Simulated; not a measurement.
# Re (P6_3/mmc): ballistic conductance, part 2 of 3

Wanted: the ballistic conductance of Re (P6_3/mmc) along low-index directions, as a figure of merit for narrow wires.

unnamed code; plane-wave DFT, PBE, PAW files; ballistic transport by layer matching (Landauer), zero bias.

So far, lead conductance per cell (G₀): step 3 (current along the normal of (001)) 1.32.

### 4. Current along the normal of (100)

System of this step: Re. The structure is hexagonal, space group P6_3/mmc (No. 194). Conventional cell: a = 2.761 Å, b = 2.761 Å, c = 4.458 Å, α = 90.00°, β = 90.00°, γ = 120.00°. Re has 12 Re at 2.74 to 2.76 Å nearest. built on the (1 0 0) plane.

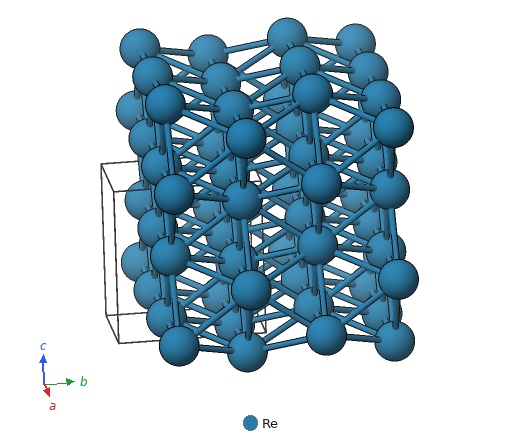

The cell of this step (rhenium blue). 3×2×2 cells are drawn. Some periodic images of atoms are drawn too.

The input, input.yaml:

```yaml
crystal:
  lattice:
    - [2.7608, 0.0, 0.0]
    - [0.0, 4.4582, 0.0]
    - [0.0, 0.0, 4.7818458695]
  atoms:
    - { symbol: Re, position: [0.5, 0.75, 0.1666666667] }
    - { symbol: Re, position: [0.0, 0.25, 0.3333333333] }
    - { symbol: Re, position: [0.0, 0.75, 0.6666666667] }
    - { symbol: Re, position: [0.5, 0.25, 0.8333333333] }
hamiltonian:
  xc: pbe
scf:
  occupations: { method: methfessel_paxton, width: 0.05 }
kpoints:
  mp_grid: { grid: [14, 9, 8] }
output:
  transmission:
    leads: [[0, 0]]
    kmesh: [30, 18]
    e_range: [-0.27, 0.27]
    de: 0.036
```

Command:

```sh
$ dft run input.yaml --threads 4 --pin off --max-ram 15360MiB --backend cpu --events-out ev --progress --plain --runs-dir out
```

Numbers of over 12 decimals in the logs are rounded to 6 here.

Output:

```text
[...]
Crystal: 4 atoms, lattice volume = 58.856 Å³
Basis set: ecut = 420 eV, 1149 PW (Γ)
Bands: 36, of which v1, the nominal top of the filled ones, is band 30 counted from 1 (29 counted from 0)
Symmetry: 16 space group operations
[...]
k-points: 200 of 1008
[...]
SCF iter   1: F=—  HF=-43472.288512 eV  |F-HF|=—  |Δ(HF+E_count)|=         —  Δρ=7.92e-3  dr2=1.30e-2  ethr=1.77e-3  ⟨swp⟩=5.4  Hψ=24877  notcnv=0
[...]
SCF iter   5: F=-43472.295690 eV  HF=-43472.295690 eV  |F-HF|=2.48e-8  |Δ(HF+E_count)|=   4.09e-7  S|Δr|=    0.00e0  Δρ=1.62e-5  dr2=5.70e-8  ethr=1.67e-10  ⟨swp⟩=4.8  Hψ=18628  notcnv=0
SCF 1 converged in 5 iterations: F = -43472.295690 eV  dr2 = 5.70e-8
[...]
transmission: 160 of 1600 steps passed
transmission: 320 of 1600 steps passed
[...]
transmission: 1600 of 1600 steps passed
SCF converged after 5 iterations
[...]
Free energy (F): -43472.295690 eV
[...]
Internal energy: -43472.295707 eV  (E = F + TS)
E sigma→0 (E₀):  -43472.295694 eV
Entropy (-TS):   0.000016 eV (0.004 meV/atom)
Fermi energy:    23.976941 eV
[...]
--- Band table (eV; the first three rows and the last of 200) ---
  k-point 0: bands = [... 26 lower, 22.6203, 23.2534, 23.2537, 23.4005, 24.1834, 24.1836, 24.5994, 27.3656, ... 2 higher]
  k-point 1: bands = [... 26 lower, 22.7802, 23.1371, 23.3087, 23.3918, 23.8273, 24.0579, 24.2474, 27.4527, ... 2 higher]
  k-point 2: bands = [... 26 lower, 22.8171, 22.9422, 22.9923, 23.2436, 23.7387, 23.7987, 23.9805, 26.8006, ... 2 higher]
  k-point 199: bands = [... 26 lower, 24.4095, 24.4095, 24.8842, 24.8842, 25.3457, 25.3457, 28.2598, 28.2598, ... 2 higher]
--- Transmission ---
  basis      : 107 plane waves across, 10 finite elements along
  points     : 160, standing for a mesh of 30 x 18
[...]
crystal 0  : Re4, at the sites [0, 0], period 4.7818 Å: whole cells are its period
[...]
filled         : 2.6 meV under the level at which it is neutral
    channels       : 1.777778e0 a spin
[...]
slowest decay  : 0.0346 /Å at (0.2667, 0.1111)
```

Wall time 4.6 min (4 threads of Arm Neoverse V2, shared host); peak memory 0.55 GiB; 9.7 min of CPU time.

This step gave:

```
free energy                                : -43472.2957 eV
Fermi energy                               : 23.98 eV
cell area                                  : 12.31 Å²
ballistic conductance of the lead          : 1.14e15 S/m²
estimated errors of the lead's conductance : 0, 8.2, 0.1 % (band edges, k-mesh, distance from neutral)
lead conductance per cell                  : 1.817 G₀
```

Per spin. Table of open channels, zone mean, lead by energy, zero at the Fermi level:

| energy (eV) | open channels, zone mean, lead |
| --- | --- |
| -0.270 | 2.20 |
| -0.234 | 2.14 |
| -0.198 | 2.14 |
| -0.162 | 2.08 |
| -0.126 | 1.96 |
| -0.090 | 1.93 |
| -0.054 | 1.85 |
| -0.018 | 1.84 |
| 0.018 | 1.78 |
| 0.054 | 1.76 |
| 0.090 | 1.74 |
| 0.126 | 1.82 |
| 0.162 | 1.82 |
| 0.198 | 1.77 |
| 0.234 | 1.69 |
| 0.270 | 1.71 |

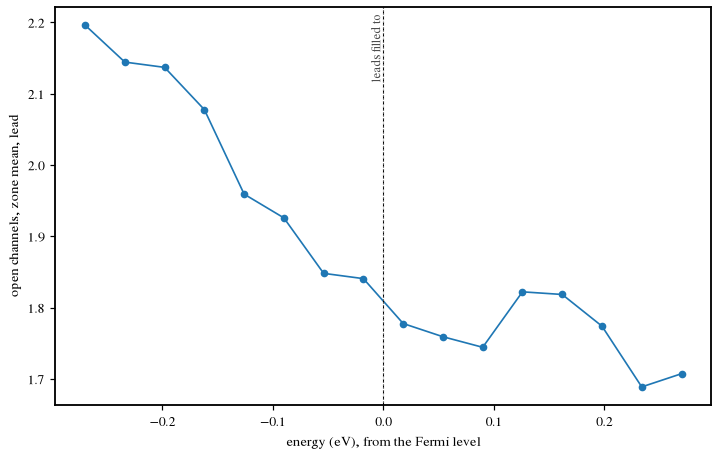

Open channels, zone mean, lead against energy.

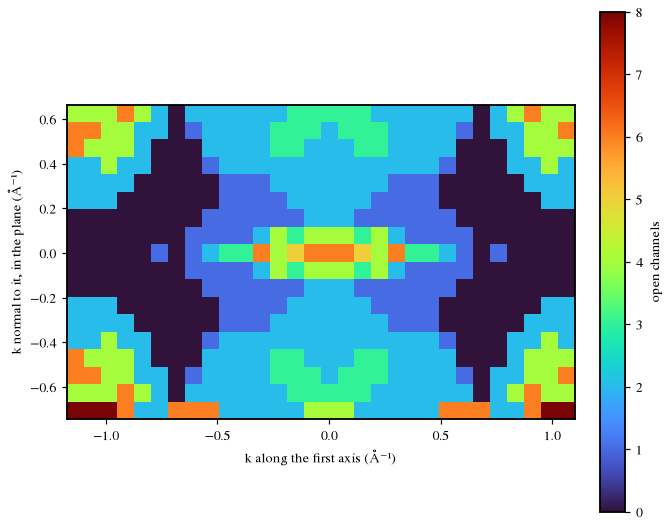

Open channels over k1 and k2. At -0.0180 eV from the Fermi level (the log's summary may quote the solved energy on the other side of it).

K parallel (0, 0); listed up to 1.5 Å⁻¹. Table of Im kz of the slowest decaying states by energy, zero at the Fermi level:

| energy (eV) | decay 1 (Å⁻¹) | decay 2 (Å⁻¹) | decay 3 (Å⁻¹) | decay 4 (Å⁻¹) |
| --- | --- | --- | --- | --- |
| -0.270 | 0.243 | 0.291 | 0.481 | 1.47 |
| -0.234 | 0.251 | 0.300 | 0.483 | 1.47 |
| -0.198 | 0.258 | 0.310 | 0.485 | 1.47 |
| -0.162 | 0.265 | 0.319 | 0.487 | 1.46 |
| -0.126 | 0.271 | 0.328 | 0.489 | 1.46 |
| -0.090 | 0.277 | 0.336 | 0.491 | 1.46 |
| -0.054 | 0.283 | 0.344 | 0.493 | 1.46 |
| -0.018 | 0.289 | 0.351 | 0.495 | 1.46 |
| 0.018 | 0.294 | 0.359 | 0.497 | 1.46 |
| 0.054 | 0.300 | 0.366 | 0.499 | 1.46 |
| 0.090 | 0.305 | 0.373 | 0.500 | 1.45 |
| 0.126 | 0.310 | 0.379 | 0.502 | 1.45 |
| 0.162 | 0.314 | 0.386 | 0.504 | 1.45 |
| 0.198 | 0.319 | 0.392 | 0.506 | 1.45 |
| 0.234 | 0.0630 | 0.0749 | 0.323 | 0.398 |
| 0.270 | 0.102 | 0.113 | 0.328 | 0.404 |

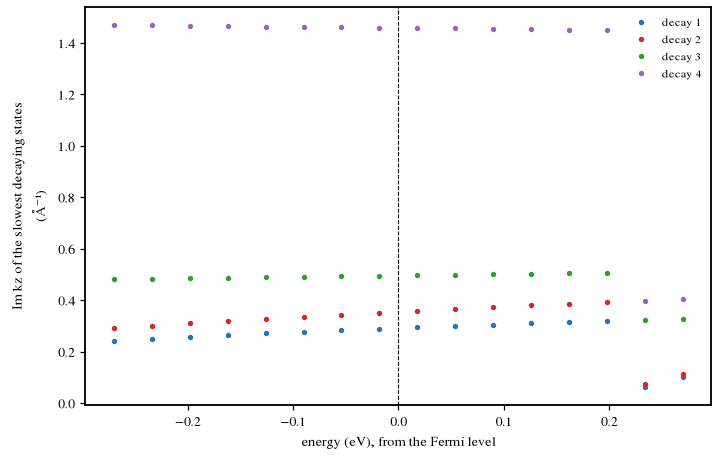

Im kz of the slowest decaying states, plotted against energy.

The ballistic conductance of the lead is 1.1e15 S/m², 26 % under the 1.5e15 S/m² of the last finished run.

### 5. Current along the normal of (101)

The cell is set up so that its first two vectors span the (101) plane. A perfect crystal passes every channel, so the count of right-moving states at the Fermi level is the result.

This run holds the same structure in another cell (a 2.761 → 5.244 Å, b 4.458 → 2.761 Å, β 90.0 → 117.1°, γ 90.0 → 74.7°).

The input, input.yaml:

```yaml
crystal:
  lattice:
    - [5.2438119608, 0.0, 0.0]
    - [0.7267629634, 2.663424907, 0.0]
    - [-2.1802888901, 0.5949306889, 4.2140773309]
  atoms:
    - { symbol: Re, position: [0.75, 0.125, 0.2083333333] }
    - { symbol: Re, position: [0.25, 0.375, 0.2916666667] }
    - { symbol: Re, position: [0.75, 0.625, 0.7083333333] }
    - { symbol: Re, position: [0.25, 0.875, 0.7916666667] }
hamiltonian:
  xc: pbe
scf:
  occupations: { method: methfessel_paxton, width: 0.05 }
kpoints:
  mp_grid: { grid: [15, 15, 10] }
output:
  transmission:
    leads: [[0, 0]]
    kmesh: [32, 32]
    e_range: [-0.27, 0.27]
    de: 0.036
```

Output:

```text
Warning: crystal.symmetry: narrowed to the stabiliser of the k-point mesh — unitary ops 16 → 8; excluded 8 operations that carry a point of the 15×15×10 mesh (shift [0, 0, 0]) off the mesh (the run samples exactly the mesh kpoints.mp_grid names, as under crystal.symmetry.detect: false, and its converged state has the mesh's symmetry, not the crystal's; ε∞, the Born charges and the force constants of a linear response (`dielectric:` by the response, `phonons.method: dfpt`) are averaged over those of the crystal's operations that the state keeps within a tolerance, where `mesh_tensors`, `unaveraged_element` or `gamma_mean_max_change_ev_ang2` stands beside them; [rest of the remark cut]
[...]
Crystal: 4 atoms, lattice volume = 58.856 Å³
Basis set: ecut = 420 eV, 1153 PW (Γ)
Bands: 36, of which v1, the nominal top of the filled ones, is band 30 counted from 1 (29 counted from 0)
Symmetry: 8 space group operations
k-points: 608 of 2250
[...]
SCF iter   1: F=—  HF=-43472.281663 eV  |F-HF|=—  |Δ(HF+E_count)|=         —  Δρ=7.97e-3  dr2=1.36e-2  ethr=1.77e-3  ⟨swp⟩=5.4  Hψ=75263  notcnv=0  defer=8
[...]
SCF iter   5: F=-43472.288670 eV  HF=-43472.288670 eV  |F-HF|=2.81e-8  |Δ(HF+E_count)|=   3.83e-7  S|Δr|=    0.00e0  Δρ=1.65e-5  dr2=5.78e-8  ethr=1.67e-10  ⟨swp⟩=5.1  Hψ=56634  notcnv=0
SCF 1 converged in 5 iterations: F = -43472.288670 eV  dr2 = 5.78e-8
[...]
transmission: 224 of 2184 steps passed
transmission: 440 of 2184 steps passed
[...]
transmission: 2184 of 2184 steps passed
SCF converged after 5 iterations
[...]
Free energy (F): -43472.288670 eV
[...]
Internal energy: -43472.288545 eV  (E = F + TS)
E sigma→0 (E₀):  -43472.288639 eV
Entropy (-TS):   -0.000124 eV (-0.031 meV/atom)
Fermi energy:    23.975938 eV
[...]
--- Band table (eV; the first three rows and the last of 608) ---
  k-point 0: bands = [... 26 lower, 23.2546, 24.1820, 24.1821, 24.3826, 24.3828, 24.5984, 24.9012, 24.9013, ... 2 higher]
  k-point 1: bands = [... 26 lower, 23.3221, 23.9702, 24.0111, 24.1485, 24.2834, 24.3014, 24.8200, 25.0460, ... 2 higher]
  k-point 2: bands = [... 26 lower, 23.4677, 23.5070, 23.5459, 23.6256, 24.1116, 24.2275, 24.5072, 25.1970, ... 2 higher]
  k-point 607: bands = [... 26 lower, 22.9166, 22.9166, 23.1337, 23.1337, 24.5711, 24.5711, 25.4353, 25.4353, ... 2 higher]
--- Transmission ---
  basis      : 121 plane waves across, 8 finite elements along
  points     : 273, standing for a mesh of 32 x 32
[...]
crystal 0  : Re4, at the sites [0, 0], period 4.2141 Å: whole cells are its period
[...]
filled         : 3.5 meV under the level at which it is neutral
    channels       : 2.224609e0 a spin
[...]
```

Run time: 7.9 min. Hardware: 4 threads; peak memory 1 GiB.

This step gave:

```
free energy                                : -43472.2887 eV
cell area                                  : 13.97 Å²
ballistic conductance of the lead          : 1.24e15 S/m²
estimated errors of the lead's conductance : 0, 2.2, 0.1 % (band edges, k-mesh, distance from neutral)
lead conductance per cell                  : 2.234 G₀
```

Per spin. Open channels, zone mean, lead against energy, zero at the Fermi level:

| energy (eV) | open channels, zone mean, lead |
| --- | --- |
| -0.270 | 2.61 |
| -0.234 | 2.54 |
| -0.198 | 2.51 |
| -0.162 | 2.44 |
| -0.126 | 2.37 |
| -0.090 | 2.35 |
| -0.054 | 2.29 |
| -0.018 | 2.21 |
| 0.018 | 2.22 |
| 0.054 | 2.23 |
| 0.090 | 2.22 |
| 0.126 | 2.22 |
| 0.162 | 2.26 |
| 0.198 | 2.25 |
| 0.234 | 2.18 |
| 0.270 | 2.21 |

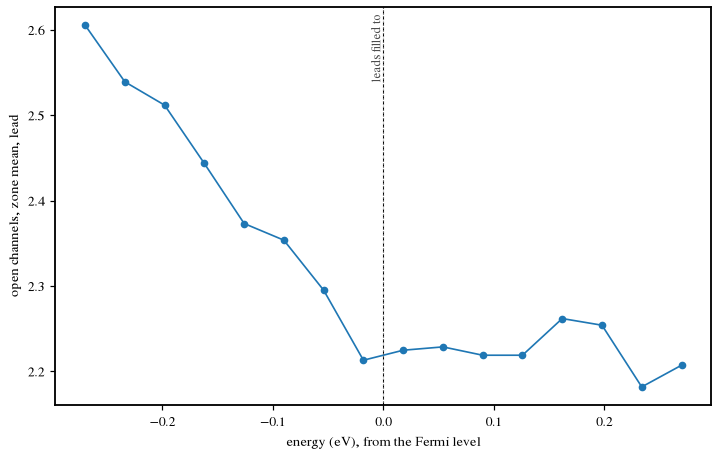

Open channels, zone mean, lead, plotted against energy.

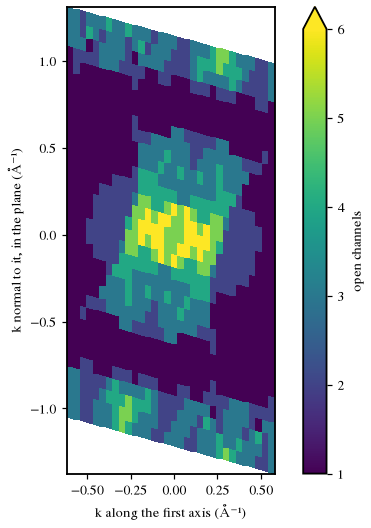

Open channels over k1 and k2. At -0.0180 eV from the Fermi level (the log's summary may quote the solved energy on the other side of it).

K parallel (0, 0); listed up to 1.5 Å⁻¹. Table of Im kz of the slowest decaying states by energy, zero at the Fermi level:

| energy (eV) | decay 1 (Å⁻¹) | decay 2 (Å⁻¹) | decay 3 (Å⁻¹) | decay 4 (Å⁻¹) |
| --- | --- | --- | --- | --- |
| -0.270 | 0.227 | 0.249 | 0.355 | 0.634 |
| -0.234 | 0.222 | 0.247 | 0.371 | 0.634 |
| -0.198 | 0.216 | 0.245 | 0.386 | 0.635 |
| -0.162 | 0.210 | 0.241 | 0.401 | 0.636 |
| -0.126 | 0.202 | 0.236 | 0.415 | 0.637 |
| -0.090 | 0.193 | 0.230 | 0.429 | 0.638 |
| -0.054 | 0.183 | 0.223 | 0.443 | 0.639 |
| -0.018 | 0.170 | 0.215 | 0.456 | 0.640 |
| 0.018 | 0.155 | 0.204 | 0.468 | 0.641 |
| 0.054 | 0.134 | 0.192 | 0.480 | 0.642 |
| 0.090 | 0.104 | 0.177 | 0.492 | 0.642 |
| 0.126 | 0.0492 | 0.159 | 0.503 | 0.643 |
| 0.162 | 0.134 | 0.513 | 0.644 | 0.800 |
| 0.198 | 0.0999 | 0.524 | 0.645 | 0.799 |
| 0.234 | 0.0411 | 0.0926 | 0.121 | 0.534 |
| 0.270 | 0.149 | 0.175 | 0.543 | 0.647 |

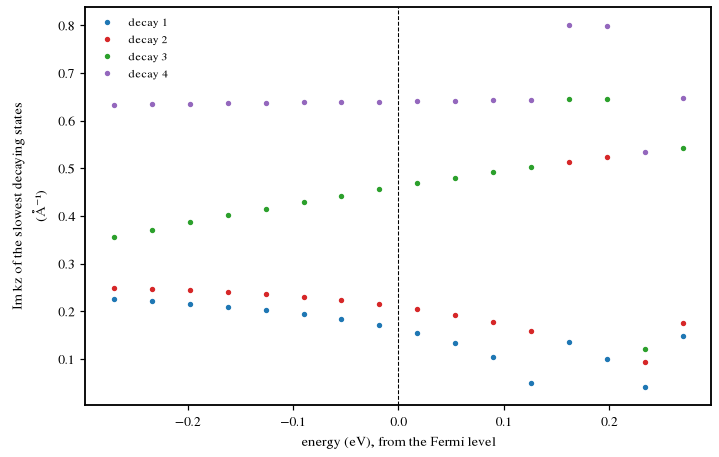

Im kz of the slowest decaying states, plotted against energy.

The ballistic conductance of the lead is 1.2e15 S/m², 8.4 % over the 1.1e15 S/m² of the last finished run, no more than the error estimates, leads' steps apart, of 8.2 and 2.2 % together.

### 6. Sums over the Fermi surface

This step: plane-wave DFT, PBE, PAW files; ballistic transport by layer matching (Landauer), zero bias; Drude sums at 300 K from the states by energy.

Numbers from this step:

| Item | Value |
| --- | --- |
| neutral level | 0.006561 eV from the run's Fermi level |
| DOS at the Fermi level | 1.510 states/eV a cell |
| DOS at the Fermi level per atom | 0.7552 states/eV an atom |
| plasma energies | 6.984, 6.984, 8.750 eV |
| r.m.s. Fermi speed | 657776 m/s |
| resistivity × relaxation time, principal values | 6.39e-22, 1.00e-21, 1.00e-21 Ω m s |
| resistivity × relaxation time | 8.43e-22 Ω m s |

Conductivity over relaxation time, 300 K, Cartesian axes of the cell (S/(m s)):

```
 996752000000000000000                   7101                      0
                  7101  996752000000000000000                      0
                     0                      0 1564540000000000131072
```

Density of states, thermal kernel of 300 K against energy, zero at the neutral level; read off at these points:

| energy (eV) | density of states, thermal kernel of 300 K (states/eV a cell) |
| --- | --- |
| -1.40 | 2.45 |
| -1.20 | 2.65 |
| -1.00 | 2.69 |
| -0.80 | 3.13 |
| -0.75 | 3.15 |
| -0.60 | 2.70 |
| -0.40 | 2.12 |
| -0.20 | 2.00 |
| 0.00 | 1.51 |
| 0.20 | 1.51 |
| 0.40 | 1.38 |
| 0.60 | 1.30 |
| 0.80 | 1.24 |
| 1.00 | 1.20 |
| 1.20 | 1.16 |
| 1.40 | 1.13 |

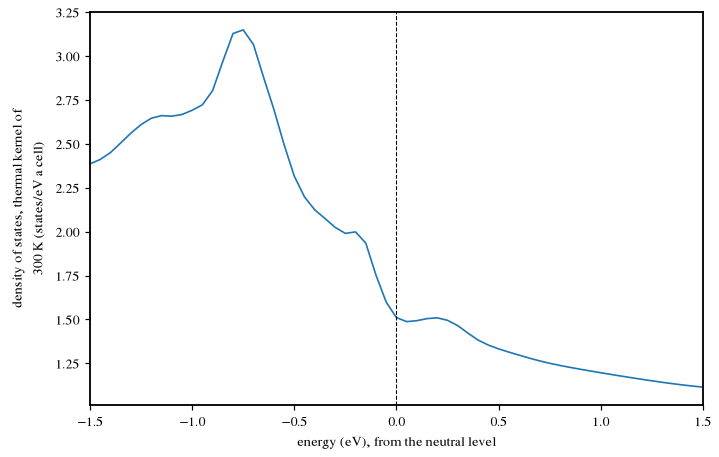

Density of states, thermal kernel of 300 K, plotted against energy.

Squared plasma energy against chemical potential, zero at the neutral level:

| chemical potential (eV) | xx = yy (eV²) | zz (eV²) |
| --- | --- | --- |
| -1.4 | 70.4 | 59.9 |
| -1.2 | 73.8 | 66.0 |
| -1.0 | 73.1 | 67.2 |
| -0.8 | 71.5 | 73.0 |
| -0.6 | 68.2 | 73.5 |
| -0.4 | 62.4 | 77.4 |
| -0.2 | 53.6 | 75.4 |
| 0.0 | 48.8 | 76.6 |
| 0.2 | 46.9 | 78.8 |
| 0.4 | 46.4 | 81.3 |
| 0.6 | 48.0 | 84.8 |
| 0.8 | 50.0 | 88.4 |
| 1.0 | 52.0 | 87.4 |
| 1.2 | 54.8 | 85.9 |
| 1.4 | 58.3 | 84.7 |

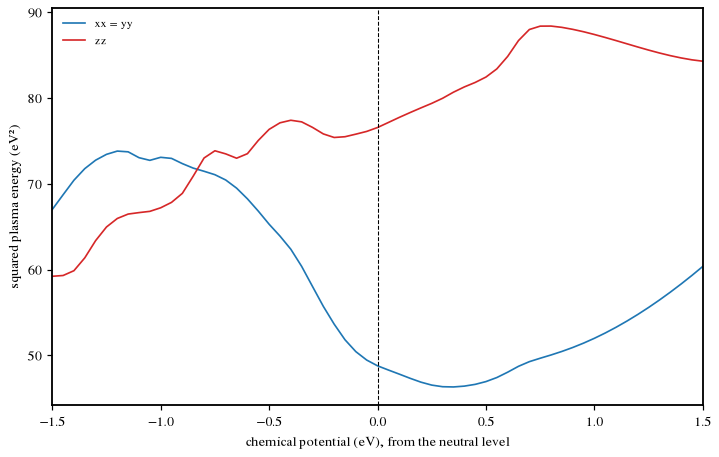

Squared plasma energy against chemical potential.

The last column is rho x lambda for a spherical Fermi surface alone. Sharvin, by row:

| run | G per area (S/m²) | 0.75 / (G per area) (Ω m²) |
| --- | --- | --- |
| hkl001 | 1.55e15 | 4.85e-16 |
| hkl100 | 1.14e15 | 6.56e-16 |
| hkl101 | 1.24e15 | 6.05e-16 |

(Part 2 of 3 ends here.)

[Logs are printed without paths, hosts, clocks, repeated set-up lines and the standing remarks that a program may print on its own settings, such as how far it seeks lower states.]

[Hosts, paths, dates, database ids (printed as entryN), source tags and the programs' standing remarks are cut or masked in the printed files.]
